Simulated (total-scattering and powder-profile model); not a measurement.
# CoPS₃ on a powder diffractometer, simulated

CoPS₃ (space group C2/m, No. 12), with a = 5.770 Å, b = 9.993 Å, c = 6.860 Å and β = 106.3° (computed by DFT). The scan is simulated, not measured: kinematic lines for Cu Kα₁ radiation, an instrument's peak width, crystallites of 200 nm and a microstrain of 0.1 %, a background and counting noise; each point is the mean of three steps.

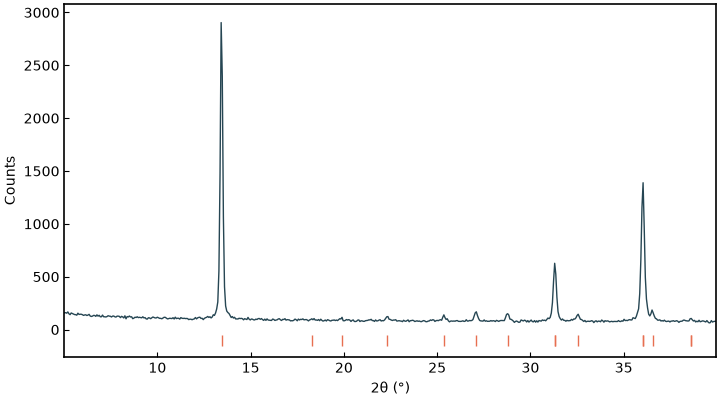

The ticks mark the lines that reach 0.4 % of the strongest. Of the eight that reach 3 % of the strongest, six form maxima of their own and two merge with neighbours. The highest peak, at 13.44°, is (001) with d = 6.583 Å.
